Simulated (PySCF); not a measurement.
# H2CO (formaldehyde) at PBE/STO-3G

Aim: the vertical ionisation energy of H2CO (formaldehyde) at PBE/STO-3G, from 2 runs. Input form: a Python script.

Program for the calculation: PySCF 2.14.0.

13 further runs of the same task are left out: 2 that didn't finish, 11 set aside as unsound or not needed.

**What was measured.**

NIST CCCBDB quotes, for the gas: vertical ionisation energy 10.88 eV.

How close the calculation comes is told below.

## Step 1: The molecule

H2CO has 4 atoms, charge 0, and is taken as a singlet. SMILES: `C=O`. The coordinates come from a PBE0-D4/def2-TZVP relaxation.

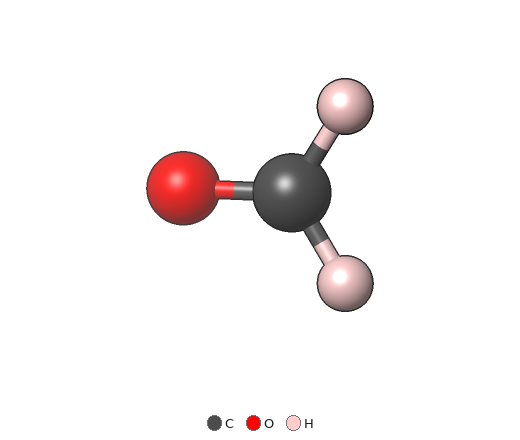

The structure, seen from a chosen angle (carbon dark grey, oxygen red, hydrogen pink).

## Step 2: A single-point energy at PBE/STO-3G

Input file calc.py:

```python
from pyscf import gto, dft

mol = gto.M(
    atom='C -0.002800 -0.002200 -0.003300; O 0.692000 0.544400 0.801300; H -0.544800 0.559700 -0.790500; H -0.144300 -1.101900 -0.007500',
    basis='sto-3g',
    spin=0,
    verbose=4,
    max_memory=1860,
    charge=0,
)

mf = dft.RKS(mol, xc='pbe')
mf.grids.level = 5
mf.conv_tol = 1e-10
mf.kernel()
if not mf.converged:
    mf = mf.newton().run(mf.mo_coeff, mf.mo_occ)

e_tot = mf.e_tot
print('E = %.10f Eh' % e_tot)
```

Command:

```
OMP_NUM_THREADS=1 python calc.py
```

What it wrote:

```text
PySCF version 2.14.0

[INPUT] num. atoms = 4
[INPUT] num. electrons = 16
[INPUT] charge = 0
[INPUT] spin (= nelec alpha-beta = 2S) = 0
[INPUT] symmetry False subgroup None
[INPUT] Mole.unit = angstrom
[INPUT] Symbol           X                Y                Z      unit          X                Y                Z       unit  Magmom
[INPUT]  1 C     -0.002800000000  -0.002200000000  -0.003300000000 AA   -0.005291233149  -0.004157397474  -0.006236096211 Bohr   0.0
[INPUT]  2 O      0.692000000000   0.544400000000   0.801300000000 AA    1.307690478199   1.028766902213   1.514237543614 Bohr   0.0
[INPUT]  3 H     -0.544800000000   0.559700000000  -0.790500000000 AA   -1.029522792663   1.057679711919  -1.493828501469 Bohr   0.0
[INPUT]  4 H     -0.144300000000  -1.101900000000  -0.007500000000 AA   -0.272687479775  -2.082289216658  -0.014172945934 Bohr   0.0

nuclear repulsion = 31.4580732013033
number of shells = 8
number of NR pGTOs = 36
number of NR cGTOs = 12
basis = sto-3g
ecp = {}

******** <class 'pyscf.dft.rks.RKS'> ********
method = RKS
initial guess = minao
damping factor = 0
level_shift factor = 0
DIIS = <class 'pyscf.scf.diis.CDIIS'>
diis_start_cycle = 1
diis_space = 8
diis_damp = 0
SCF conv_tol = 1e-10
SCF conv_tol_grad = None
SCF max_cycles = 50
direct_scf = True
direct_scf_tol = 1e-13
XC library pyscf.dft.libxc version 7.0.0
    S. Lehtola, C. Steigemann, M. J.T. Oliveira, and M. A.L. Marques.,  SoftwareX 7, 1–5 (2018)
XC functionals = pbe
    J. P. Perdew, K. Burke, and M. Ernzerhof.,  Phys. Rev. Lett. 77, 3865 (1996)
    J. P. Perdew, K. Burke, and M. Ernzerhof.,  Phys. Rev. Lett. 78, 1396 (1997)
    J. P. Perdew, K. Burke, and M. Ernzerhof.,  Phys. Rev. Lett. 77, 3865 (1996)
    J. P. Perdew, K. Burke, and M. Ernzerhof.,  Phys. Rev. Lett. 78, 1396 (1997)
radial grids:
    Treutler-Ahlrichs [JCP 102, 346 (1995); DOI:10.1063/1.469408] (M4) radial grids

becke partition: Becke, JCP 88, 2547 (1988); DOI:10.1063/1.454033
pruning grids: <function nwchem_prune>
grids dens level: 5
symmetrized grids: False
atomic radii adjust function: <function treutler_atomic_radii_adjust>
small_rho_cutoff = 0
Set gradient conv threshold to 1e-05
Initial guess from minao.
tot grids = 133040
init E= -113.037497641586
  HOMO = -0.242029529837769  LUMO = -0.0350537935391991  gap/eV = 5.63210
cycle= 1 E= -112.705695329262  delta_E= 0.332  |g|= 0.608  |ddm|= 2.55
  HOMO = 0.0446606994054722  LUMO = 0.149507130612999  gap/eV = 2.85302
cycle= 2 E= -112.000104456061  delta_E= 0.706  |g|= 1.71  |ddm|= 2.56
  HOMO = -0.0981467677884356  LUMO = 0.037211186252214  gap/eV = 3.68328
cycle= 3 E= -112.823426908075  delta_E= -0.823  |g|= 0.104  |ddm|= 1.83
  HOMO = -0.10441949209342  LUMO = 0.0305101250160499  gap/eV = 3.67162
cycle= 4 E= -112.826460808561  delta_E= -0.00303  |g|= 0.0125  |ddm|= 0.0935
  HOMO = -0.10614570993376  LUMO = 0.0287777894466443  gap/eV = 3.67146
cycle= 5 E= -112.826503662963  delta_E= -4.29e-05  |g|= 0.00394  |ddm|= 0.0125
  HOMO = -0.106267958394877  LUMO = 0.0288626522296116  gap/eV = 3.67709
cycle= 6 E= -112.82650783863  delta_E= -4.18e-06  |g|= 0.000469  |ddm|= 0.00352
  HOMO = -0.106306681039504  LUMO = 0.0288470076461871  gap/eV = 3.67772
cycle= 7 E= -112.826507901022  delta_E= -6.24e-08  |g|= 2.17e-05  |ddm|= 0.000454
  HOMO = -0.106307457274535  LUMO = 0.0288472779319272  gap/eV = 3.67775
cycle= 8 E= -112.826507901156  delta_E= -1.34e-10  |g|= 1.86e-06  |ddm|= 2.15e-05
  HOMO = -0.106307590977328  LUMO = 0.0288472690431834  gap/eV = 3.67775
cycle= 9 E= -112.826507901157  delta_E= -1.02e-12  |g|= 1.47e-07  |ddm|= 2e-06
  HOMO = -0.106307546363484  LUMO = 0.0288472801489138  gap/eV = 3.67775
Extra cycle  E= -112.826507901157  delta_E= 5.68e-14  |g|= 4.13e-07  |ddm|= 5.72e-07
converged SCF energy = -112.826507901157
E = -112.8265079012 Eh
```

It took 1.5 s on 1 thread of Intel Xeon Platinum 8488C (Sapphire Rapids), shared host; peak memory 0.17 GiB.

## Step 3: The doublet cation at the same level

Input file input.py:

```python
from pyscf import gto, dft

molecule = gto.M(
    atom='C -0.002800 -0.002200 -0.003300; O 0.692000 0.544400 0.801300; H -0.544800 0.559700 -0.790500; H -0.144300 -1.101900 -0.007500',
    charge=1,
    max_memory=1860,
    verbose=3,
    spin=1,
    basis='sto-3g',
)

ks = dft.UKS(molecule)
ks.xc = 'pbe'
ks.conv_tol = 1e-10
ks.grids.level = 5
ks.kernel()
if not ks.converged:
    ks = ks.newton().run(ks.mo_coeff, ks.mo_occ)

e_final = ks.e_tot
print('E = %.10f Eh' % e_final)
```

Command:

```
OMP_NUM_THREADS=1 python input.py
```

What it wrote:

```text
converged SCF energy = -112.500582126724  <S^2> = 0.75553359  2S+1 = 2.005526
E = -112.5005821267 Eh
```

It took 2.4 s on 1 thread of Intel Xeon Platinum 8488C (Sapphire Rapids), shared host; peak memory 0.18 GiB.

## Step 4: What came out

At PBE/STO-3G:

| quantity | value |
| --- | --- |
| singlet H2CO: total energy | -112.82651 Eh |
| singlet H2CO: dipole moment | 1.19 D |
| singlet H2CO: HOMO energy | -2.89 eV |
| singlet H2CO: LUMO energy | 0.78 eV |
| singlet H2CO: HOMO–LUMO gap | 3.68 eV |
| doublet cation: total energy | -112.50058 Eh |
| doublet cation: HOMO energy (highest over α and β) | -16.99 eV |
| doublet cation: LUMO energy (lowest over α and β) | -14.64 eV |
| doublet cation: ⟨S²⟩ | 0.756 |
| vertical ionisation energy (to the doublet cation) | 8.869 eV |

Removing an electron at fixed nuclei costs 8.87 eV (856 kJ/mol). −ε(HOMO) before ionisation, 2.89 eV, is 5.98 eV below this ionisation energy. The measured vertical value is 10.88 eV (NIST CCCBDB): this level is 2.01 eV (18 %) too low. In a minimal basis such a difference can be off by several eV, whatever the method. Mulliken charges (singlet H2CO) run from -0.15 on O2 to +0.07 on H3. Mulliken charges (doublet cation) run from +0.16 on C1 to +0.30 on H3.
